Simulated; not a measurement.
# V_C (−1) in a 64-atom cell of SiC (F-43m), part 2 of 2

Aim: the structure, spin and electronic states of V_C in SiC (F-43m) with charge −1. The model is a cell of 64 host atoms with 1 C taken out.

Plane-wave PAW DFT, r2SCAN; relaxation and single points of a defect supercell at fixed charge in a uniform background.

So far: The starting structure; Geometry, r2SCAN.

### 2. Geometry, r2SCAN (continued)

Level of this step: plane-wave PAW DFT, r2SCAN; relaxation of all atoms of a defect supercell at fixed charge in a uniform background; PAW set soft_1.

Relaxation path:

| step | energy less that of the first step (eV) | largest force component (eV/Å) |
| --- | --- | --- |
| 1 | 0.0000 | 2.1515 |
| 2 | -1.5260 | 1.4041 |
| 3 | -2.0872 | 0.3470 |
| 4 | -2.1354 | 0.3061 |
| 5 | -2.1525 | 0.1473 |
| 6 | -2.1603 | 0.0921 |
| 7 | -2.1703 | 0.1554 |
| 8 | -2.0552 | 0.8815 |
| 9 | -2.1928 | 0.1933 |
| 10 | -2.2209 | 0.1435 |
| 11 | -2.2130 | 0.3010 |
| 12 | -2.2321 | 0.0964 |
| 13 | -2.2368 | 0.1399 |
| 14 | -2.2411 | 0.0972 |
| 15 | -2.2452 | 0.0906 |
| 16 | -2.2469 | 0.0734 |
| 17 | -2.2476 | 0.0192 |
| 18 | -2.2476 | 0.0193 |

Relaxation steps 8, 11 were tried and not accepted.

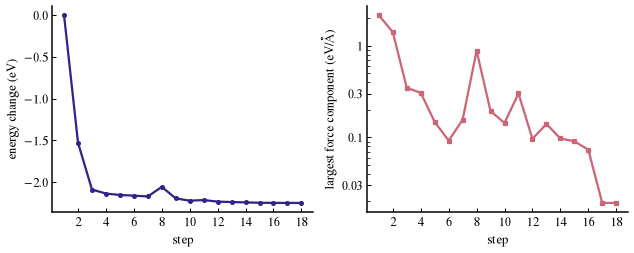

Energy and largest force along the relaxation.

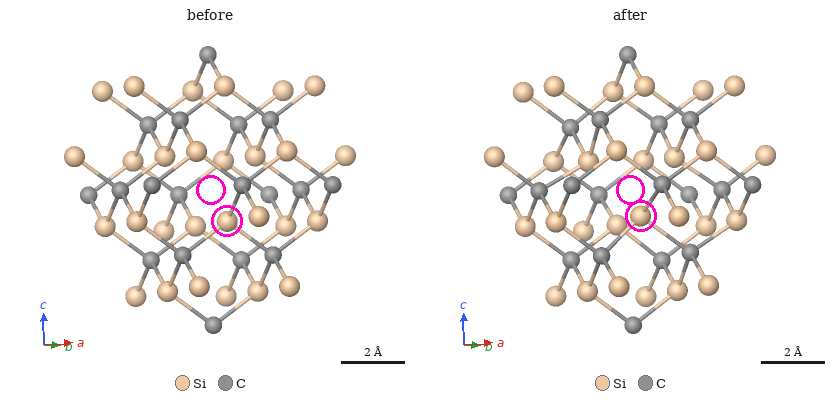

Before and after: the atoms that start within 5 Å of the centre. Si33, which moves most, is ringed if it is among them. A ring with no atom in it marks the empty centre.

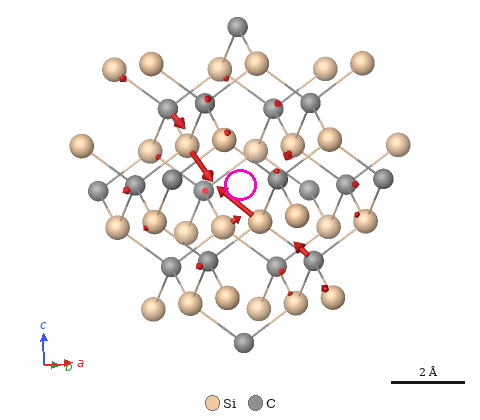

Displacements in the relaxation from the typed sites near the centre, exaggerated, the mean shift taken out; the longest in the cell stands for 0.27 Å. A ring marks the centre wherever it is empty.

The atoms that moved most (Å, from the sites as typed, ahead of the random displacement, the mean shift of all atoms taken out):

| atom | dx | dy | dz | length |
| --- | --- | --- | --- | --- |
| Si33 | -0.200 | 0.176 | 0.059 | 0.272 |
| Si11 | 0.168 | -0.181 | 0.079 | 0.259 |
| C13 | 0.085 | -0.089 | 0.011 | 0.123 |
| C37 | -0.088 | 0.084 | 0.007 | 0.122 |
| Si56 | -0.042 | -0.046 | -0.033 | 0.070 |
| Si18 | 0.049 | 0.033 | -0.030 | 0.066 |
| Si35 | -0.034 | 0.034 | -0.004 | 0.048 |
| C5 | -0.024 | -0.021 | 0.034 | 0.047 |

The largest force component ends at 0.0193 eV/Å, within the tolerance of 0.02 eV/Å. The energy fell by 2.25 eV, counted from the randomly displaced start.

The atoms nearest to the centre after the run:

| atom | distance (Å) |
| --- | --- |
| Si33 | 1.713 |
| Si11 | 1.740 |
| Si18 | 1.857 |
| Si56 | 1.861 |
| C13 | 2.957 |
| C37 | 2.959 |
| C6 | 3.069 |
| C45 | 3.085 |
| C36 | 3.094 |
| C14 | 3.105 |
| C20 | 3.106 |
| C7 | 3.111 |
| C5 | 3.116 |
| C22 | 3.118 |
| C30 | 3.124 |
| C52 | 3.129 |

### 3. Single point

Defect states can disperse in a cell of this size, so the energy is taken again at a 2×2×2 shifted mesh, on the relaxed structure. This run also reports how far each state near the gap is spread, and the spin density at the nuclei.

The sampling is now a 2×2×2 shifted mesh.

File qm1_M1.point/input.yaml:

```yaml
crystal:
  checkpoint: "../qm1_M1.relax.run"
  host: checkpoint
total_charge: -1
basis:
  ecutwfc: 500
  xc_grid: 2
hamiltonian:
  xc: r2scan
  pseudopotentials: { kind: paw, paw: { folder: soft_1 } }
kpoints:
  mp_grid: { grid: [2, 2, 2], shift: [0.5, 0.5, 0.5] }
magnetization:
  spin_polarized: true
  initial_magnetization: 1
  spin_locking: { lock_magnetization: hard }
scf:
  occupations: { method: fermi_dirac, width: 0.01 }
  max_iter: 80
output:
  forces: true
  eigenvalues: true
  charged_corrections:
    epsilon: 7.06
    static_epsilon: 10.43
    defect_position: [0.375, 0.375, 0.375]
  eigenstates: { localisation: true }
  populations: true
  efg: {}
  band_densities: [{ bands: [v1, v1] }, { bands: [c1, c1] }]
  write_density: true
  write_potential: true
  volumetric_format: npy
checkpoint:
  read: "../qm1_M1.relax.run"
  write: "../qm1_M1.point.run"
  compress: false
  write_wavefunctions: false
  write_every: 100000
```

Command:

```bash
> dft run input.yaml --threads 4 --pin off --max-ram 7536MiB --backend cpu --events-out ev --progress --plain --runs-dir out
```

Numbers of over 12 decimals in the logs are rounded to 6 here.

Log:

```text
[...]
crystal.checkpoint: the structure is that of <dir>, a `relax` run, at its step 18: its result, under r2scan at a charge of -1 e; 63 atoms read, 0 with a starting moment; crystal.structure_sha256 for this input is
[...]
Crystal: 63 atoms, lattice volume = 661.501 Å³
Basis set: ecut = 500 eV, 16831 PW (Γ), exchange–correlation on 128×128×128 points (8 copies of the dense FFT grid, shifted against one another)
Bands: 190, of which v1, the nominal top of the filled ones, is band 127 counted from 1 (126 counted from 0)
Symmetry: 1 space group operations
[...]
k-points: 4 of 8 (time reversal used)
[...]
Stability of the state it starts from, as read at its close in the collinear treatment: not read, because the mixer in use, unlike msr1, does not test its closes by its own steps (another_mixer); its run was given moments
Starting moments: Σ|m| = 1 μB on 63 of 63 sites; this step starts from the density that it was given
[...]
SCF iter  13: F=-28254.482279 eV  HF=-28254.482279 eV  |F-HF|=1.75e-10  |Δ(HF+E_count)|=   1.49e-8  Δρ=4.79e-7 (↑4.63e-7 ↓4.79e-7)  dr2=5.68e-9  dr2_τ=2.35e-11  dr2_m=1.88e-10  M=1.000 μB ∫|m|=1.191 μB  ethr=1.12e-11  ⟨swp⟩=9.1  Hψ=8714  notcnv=0
SCF 1 converged in 13 iterations: F = -28254.482279 eV  dr2 = 5.68e-9
[...]
this state was not tested for a lower state beside it, because the mixer in use, unlike msr1, does not test its closes by its own steps (another_mixer; see scf.mixing.algorithm and scf.lower_state_search)
SCF converged after 13 iterations
Magnetization: 1.0000 μB (127.0000 up, 126.0000 down)
Absolute magnetization: 1.1950 μB (∫|ρ↑−ρ↓|, with the PAW one-centre terms)
[...]
Per-site moments (μB) at R_I (Å): [(0.000146962, 0.777528), (1.1454714852535247e-5, 0.775046), (7.029349252279293e-5, 0.774074), [... 60 left out ...]
Free energy (F): -28254.482279 eV
[...]
Internal energy: -28254.482279 eV  (E = F + TS)
E sigma→0 (E₀):  -28254.482279 eV
Fermi energy:    11.365234 (↑ 11.365234, ↓ 11.226217) eV
[...]
--- Forces (eV/Å), atoms counted from 1 ---
  atom   1  Si    -0.03174884    -0.02929908     0.05762408
  atom   2  Si    -0.05657785    -0.05460364    -0.00107144
  [... 3 atoms left out ...]
  atom   6  C     -0.03728938    -0.02210030     0.06340284
  [... 4 atoms left out ...]
  atom  11  Si     0.15186233     0.13187530    -0.01856078
  [... 1 atom left out ...]
  atom  13  C      0.01784213     0.03921897     0.02452382
  atom  14  C      0.00562993     0.09880947     0.01645087
  [... 3 atoms left out ...]
  atom  18  Si     0.06813296    -0.01266821    -0.00136079
  [... 14 atoms left out ...]
  atom  33  Si     0.06373996     0.06480341    -0.02771199
  [... 2 atoms left out ...]
  atom  36  C      0.09285222     0.00768525     0.00210547
  atom  37  C      0.04666121     0.02690590     0.03743236
  [... 7 atoms left out ...]
  atom  45  C     -0.04153365    -0.04708400    -0.03277617
  [... 10 atoms left out ...]
  atom  56  Si     0.00003918     0.06485140     0.03081963
  [... 7 atoms left out ...]
  max |Σ_I F_I| component: 2.65e-3 eV/Å
--- PAW observables at the nuclei: V_zz in 10²¹ V/m², potentials from the cell's mean, atoms counted from 1 ---
  [... 10 lines on atoms farther from the defect left out ...]
  atom   6  C  V_zz =    +0.325123   η = 0.3226   by run symmetry: allowed
            electrostatic potential = -418.367533 V   contact ρ = 865.650967 e/Å³   contact ρ_s (e/Å³): all electrons +0.326452, valence +0.353861
  [... 8 lines on atoms farther from the defect left out ...]
  atom  11  Si V_zz =    +3.081563   η = 0.3475   by run symmetry: allowed
[...]
atom  13  C  V_zz =    +1.422996   η = 0.0719   by run symmetry: allowed
[...]
atom  14  C  V_zz =    -0.278102   η = 0.3702   by run symmetry: allowed
[...]
atom  18  Si V_zz =    +1.111214   η = 0.9119   by run symmetry: allowed
[...]
atom  33  Si V_zz =    +3.088999   η = 0.3393   by run symmetry: allowed
[...]
atom  36  C  V_zz =    -0.327598   η = 0.7978   by run symmetry: allowed
[...]
atom  37  C  V_zz =    +1.437088   η = 0.0559   by run symmetry: allowed
[...]
atom  45  C  V_zz =    +0.399428   η = 0.2999   by run symmetry: allowed
[...]
atom  56  Si V_zz =    -1.639152   η = 0.7020   by run symmetry: allowed
[...]
--- Charged-cell corrections in eV (Makov–Payne, q = -1.000 e, ε = 7.060 of the electrons, 10.430 with the ions) ---
[...]
E_corr1          = +0.332082  (monopole, q²α_M/2εL)
  F Makov-Payne    = n/a  (the rows are of the electrons' constant alone; dft place-levels tells what screens the charge)
[...]
--- Band table (eV; the first three rows and the last of 8) ---
[...]
[... further k-points left out ...]
--- Löwdin populations: 63 sites ---
  site symbol       q [e]    m [muB]
     0     Si      2.9591     0.0011
     1     Si      2.9547    -0.0012
  [... 3 atoms left out ...]
     5      C      4.9570     0.0492
  [... 4 atoms left out ...]
    10     Si      3.2832     0.0388
  [... 1 atom left out ...]
    12      C      4.9280    -0.0038
    13      C      4.9719     0.0246
  [... 3 atoms left out ...]
    17     Si      3.3941     0.2898
  [... 14 atoms left out ...]
    32     Si      3.2837     0.0421
  [... 2 atoms left out ...]
    35      C      4.9708     0.0251
    36      C      4.9285    -0.0035
  [... 7 atoms left out ...]
    44      C      4.9570     0.0491
  [... 10 atoms left out ...]
    55     Si      3.4157     0.2693
  [... 7 atoms left out ...]
  spilling = 0.010501 (of n_electrons = 253.000000)
--- Band densities, each state counted as filled ---
  window                                       electrons  max residual (eV)  cut levels
  bands: [v1, v1]                    1.000000 + 1.000000             3.9e-4           0
  bands: [c1, c1]                    1.000000 + 1.000000             4.1e-4           0
```

Elapsed: 3.2 min, on 4 threads of Arm Neoverse V1, shared host; peak memory 3.6 GiB; 12 min of CPU time.

Under r2SCAN at a 2×2×2 shifted mesh the largest force component on this structure is 0.15 eV/Å, so it isn't at rest in these settings.

From eigenstates.tsv, first k-point; energies on the run's zero. The participation number counts the atoms that a state is spread over, of 63; bands count from 0.

| spin | band | energy (eV) | occupation | participation | largest share on | share |
| --- | --- | --- | --- | --- | --- | --- |
| down | 120 | 8.460 | 1.00 | 34.2 | C63 | 0.08 |
| down | 121 | 8.502 | 1.00 | 34.5 | C63 | 0.08 |
| down | 122 | 8.671 | 1.00 | 42.1 | C37 | 0.04 |
| down | 123 | 8.921 | 1.00 | 42.3 | C39 | 0.04 |
| down | 124 | 8.949 | 1.00 | 41.9 | C47 | 0.05 |
| down | 125 | 10.738 | 1.00 | 13.1 | Si56 | 0.19 |
| down | 126 | 11.697 | 0.00 | 31.7 | Si18 | 0.10 |
| down | 127 | 11.904 | 0.00 | 55.6 | Si33 | 0.04 |
| down | 128 | 11.919 | 0.00 | 42.3 | Si18 | 0.09 |
| down | 129 | 12.265 | 0.00 | 42.5 | Si18 | 0.08 |
| down | 130 | 12.383 | 0.00 | 12.4 | Si11 | 0.18 |
| up | 121 | 8.479 | 1.00 | 33.8 | C63 | 0.08 |
| up | 122 | 8.662 | 1.00 | 42.1 | C37 | 0.04 |
| up | 123 | 8.910 | 1.00 | 42.3 | C15 | 0.04 |
| up | 124 | 8.929 | 1.00 | 41.6 | C47 | 0.05 |
| up | 125 | 10.504 | 1.00 | 10.0 | Si56 | 0.25 |
| up | 126 | 10.984 | 1.00 | 10.1 | Si18 | 0.26 |
| up | 127 | 11.809 | 0.00 | 46.8 | Si33 | 0.06 |
| up | 128 | 11.832 | 0.00 | 54.2 | Si18 | 0.05 |
| up | 129 | 12.119 | 0.00 | 59.1 | Si1 | 0.03 |
| up | 130 | 12.184 | 0.00 | 17.4 | Si33 | 0.14 |
| up | 131 | 13.169 | 0.00 | 55.9 | Si11 | 0.03 |

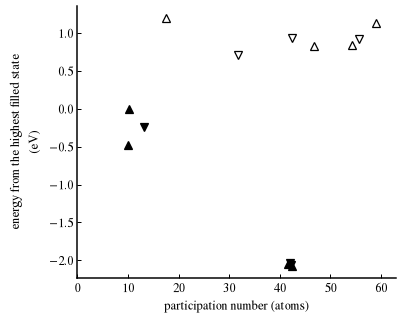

States next to the filling edge at the first k-point: energy against spread. Filled marks are occupied, open marks empty; triangles up and down are the spins.

Under r2SCAN at the first k-point of a 2×2×2 shifted mesh, the highest filled state is spin up, spread over 10 of 63 atoms, and the lowest empty one, 0.71 eV above it, is spin down, spread over 32 of 63 atoms.

Valence electrons by atom (Löwdin), nearest atoms first, with the excess over far atoms of the same element, which can also hold differences between inequivalent host sites (the log counts sites from 0):

| atom | distance from the centre (Å) | electrons | excess |
| --- | --- | --- | --- |
| Si33 | 1.71 | 3.284 | 0.323 |
| Si11 | 1.74 | 3.283 | 0.323 |
| Si18 | 1.86 | 3.394 | 0.434 |
| Si56 | 1.86 | 3.416 | 0.455 |
| C13 | 2.96 | 4.928 | -0.051 |
| C37 | 2.96 | 4.928 | -0.050 |
| C6 | 3.07 | 4.957 | -0.022 |
| C45 | 3.08 | 4.957 | -0.022 |

The largest moments in the atoms' spheres: Si18 0.07, Si56 0.06, C6 0.04, C45 0.04, C14 0.01, C36 0.01 μB.

Isotropic hyperfine couplings from the contact spin densities (Fermi contact term with core polarisation, no dipolar part), the largest:

| atom | isotope | distance from the centre (Å) | contact spin density (e/Å³) | A (MHz) |
| --- | --- | --- | --- | --- |
| Si18 | 29Si | 1.86 | 2.60 | -342.6 |
| Si56 | 29Si | 1.86 | 2.47 | -325.1 |
| C6 | 13C | 3.07 | 0.326 | 54.4 |
| C45 | 13C | 3.08 | 0.307 | 51.2 |
| Si16 | 29Si | 4.74 | 0.238 | -31.4 |
| Si58 | 29Si | 4.75 | 0.215 | -28.3 |
| C47 | 13C | 6.16 | 0.130 | 21.7 |
| C36 | 13C | 3.09 | 0.0881 | 14.7 |
| C14 | 13C | 3.11 | 0.0856 | 14.3 |
| C7 | 13C | 3.11 | 0.0763 | 12.7 |

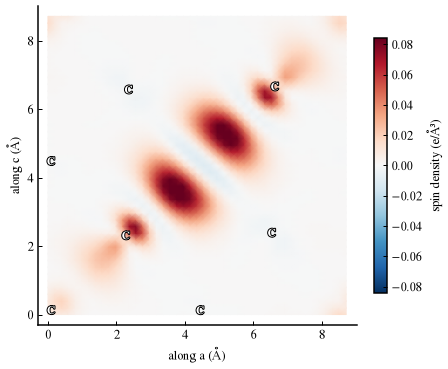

Spin density in the ac plane at fractional y = 0.375, through the centre, with atoms of C within 0.45 Å of it.

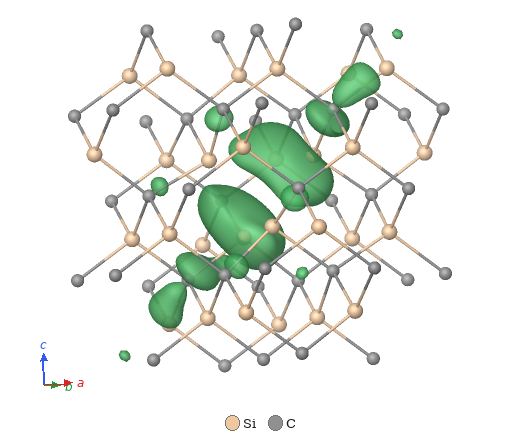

Surface of spin density = 0.017 e/Å³, which holds about 50 % of the integral of its size. Atoms within 5.5 Å of the centre are drawn.

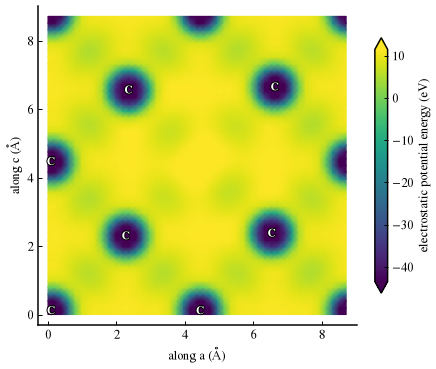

Electrostatic potential energy in the ac plane at fractional y = 0.375, through the centre, with atoms of C within 0.45 Å of it. With pseudopotentials it is smooth inside the atoms' cores, unlike the true potential.

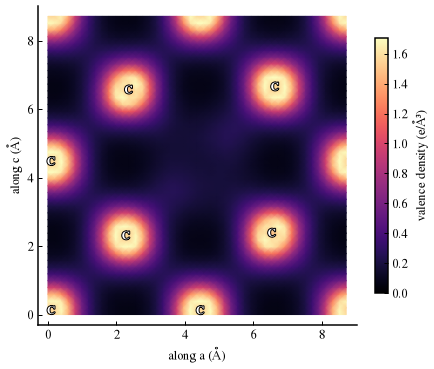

Valence density in the ac plane at fractional y = 0.375, through the centre, with atoms of C within 0.45 Å of it. It is the smooth field of the valence electrons, not physical close to the nuclei.

From the caveats of place-levels on the r2SCAN run of this state at a 2×2×2 shifted mesh, each cut to its opening words:

- charge −1 (1 μB): it parts from the run at its places by a charge that spreads by about 1.8 Å along one vector (1.5 Å or more is wide), by its potential at epsilon 7.06, taken [...]
- charge −1 (1 μB): a band-filling correction moves a carrier to the host's band edge, which changes its energy by -0.298 eV
- charge −1 (1 μB): the host's ions (past the first shell or, of a walk that freed a part, those that it held) aren't shown at rest: they stand up to 0.123 Å off their sites, 0.41 [...]
- charge −1 (1 μB): flagged: stability check not made

### 4. Outcome

```json
{"charge": "−1", "total moment": "1.00 μB, locked in the input", "energy gained in the first finished relaxation of this state as set up": "2.25 eV, from the randomly displaced start", "largest displacement from the ideal sites": "0.27 Å", "atoms nearest to the centre": "Si 1.71, Si 1.74, Si 1.86, Si 1.86, C 2.96, C 2.96 Å", "highest filled state at the first k-point": "spin up, spread over 10 of 63 atoms", "lowest empty state at the first k-point": "0.71 eV above it, spin down, spread over 32 of 63 atoms"}
```

**Reading.** At charge −1 the cell relaxes by 2.25 eV from its start (a figure that depends in part on that start) in its first finished relaxation; after the last one (r2SCAN) atoms stand up to 0.27 Å from the ideal sites; at the first k-point the highest filled state is spread over 10 of 63 atoms and the lowest empty one lies 0.71 eV above it. place-levels (r2SCAN) holds charge −1 at 1 μB, and puts (0/−1) at 2.04 eV (with band filling) and (−1/−2) at 2.28 eV (with band filling) above the valence top, with a gap of 1.69 eV. The energy fell by 2.248 eV from the randomly displaced start; against the sites as typed, Si33 ends farthest off, by 0.27 Å, once the mean shift is taken out. Against a neutral run at the same places, place-levels reads the difference in charge as wide (1.75 Å where it is widest against the cell, wide from 1.51 Å); the carrier so read can be that of either run. Under r2SCAN at a 2×2×2 shifted mesh, the place-levels run that reads this state adds a band-filling term of -0.30 eV, which it does where it finds carriers beyond a band edge of the host. Under r2SCAN the spin or a carrier reads as spread out; as far as it is, those hyperfine couplings shrink as the cell grows and aren't those of a centre alone. What this leaves open: the images are only 8.7 Å apart; r2SCAN makes the gap too small and tends to spread out bound carriers; force components of up to 0.15 eV/Å remain in a run at the final settings.

[Logs are printed without paths, hosts, clocks, repeated set-up lines and the standing remarks that a program may print on its own settings, such as how far it seeks lower states.]

[Hosts, paths, dates, database ids (printed as entryN), source tags and the programs' standing remarks are cut or masked in the printed files.]

[A defect's name tells the site on which it was built; relaxed atoms can leave that site.]

[For some hosts the program warned that the k-mesh of the response run may be too coarse for force constants and the static dielectric constant; such warnings are not shown here.]
